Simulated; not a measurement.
# Magnetic order in a calculation of FeBr₃

FeBr₃ (space group R3̄, No. 148). Collinear spins, PBEsol+U. Red arrows stand for moments up, blue ones for moments down; the arrows' direction in space is only a way to draw them. Other atoms are drawn small. Thin lines mark a cell that repeats in the calculation.

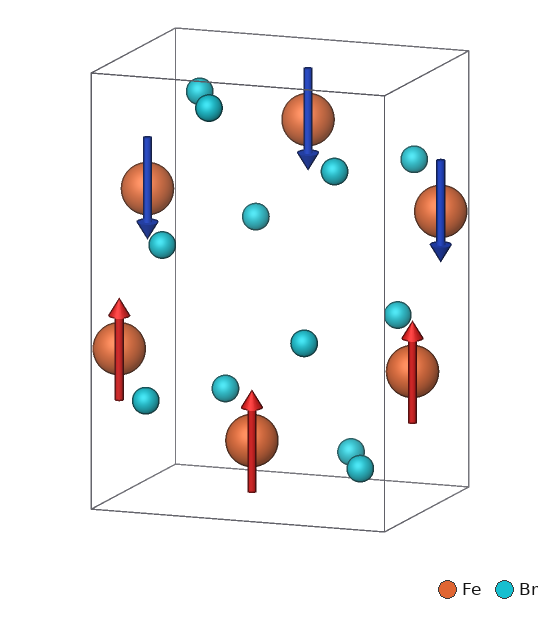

The Fe atoms carry 3.90 μB each, as the program attributes them to the atoms. Weaker moments, up to 0.21 μB on Br, have no arrow. Counted once each, as many moments point up as down, so the order is antiferromagnetic; the picture shows some atoms more than once. Seen from any one Fe atom, of the 3 Fe at 3.74 Å, 2 are parallel and 1 antiparallel; the one Fe at 6.30 Å is antiparallel; of the 6 Fe at 6.48 Å, 2 are parallel and 4 antiparallel. One run doesn't tell whether another order has a lower energy.

Run time: 30 s on 4 threads of Arm Neoverse V2, shared host (SCF, PBEsol+U, spin-polarised, FeBr3, 16 atoms, k-mesh 4×2×4, cutoff 420 eV).
